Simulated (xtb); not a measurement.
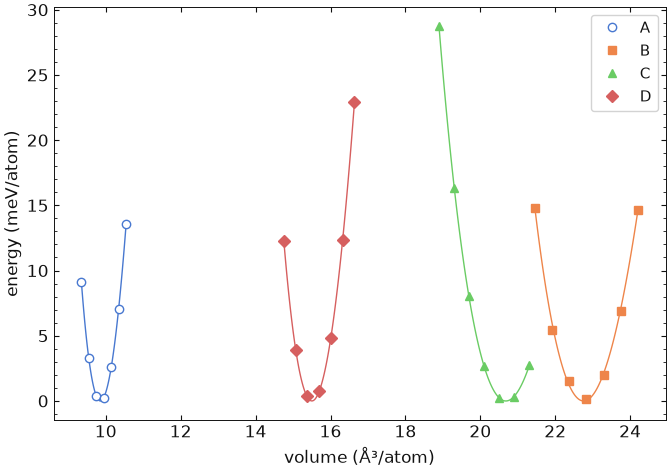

The plot gives the computed energy against volume, with one curve for each compound, for AlN, GaP, Ge and SbPt (all in space group P6_3/mmc (No. 194)). The labels are replaced by letters.

Method: interatomic potential or force field; energies at scaled volumes of the given cell, shape and fractions fixed, counted from the fit's minimum, third-order Birch-Murnaghan fit (xtb 6.7.1).

```tsv
setting	value
method	GFN-FF
potentials	GFN FF
```

Question: Which letter stands for which compound?

Answer: A: AlN; B: Ge; C: SbPt; D: GaP.

Limits of the calculation: periodic GFN-FF energy per atom depends on the supercell; shape and atomic fractions are frozen while scaling, which makes layered, chain and framework solids too stiff.

Timing: 4 timed runs behind this needed 0.19 to 0.52 s of wall time each, on one thread of Arm Neoverse N1 or Arm Neoverse V1. Launch command: `xtb POSCAR --gfnff --grad`. The hosts were shared with other jobs, which can slow a run.
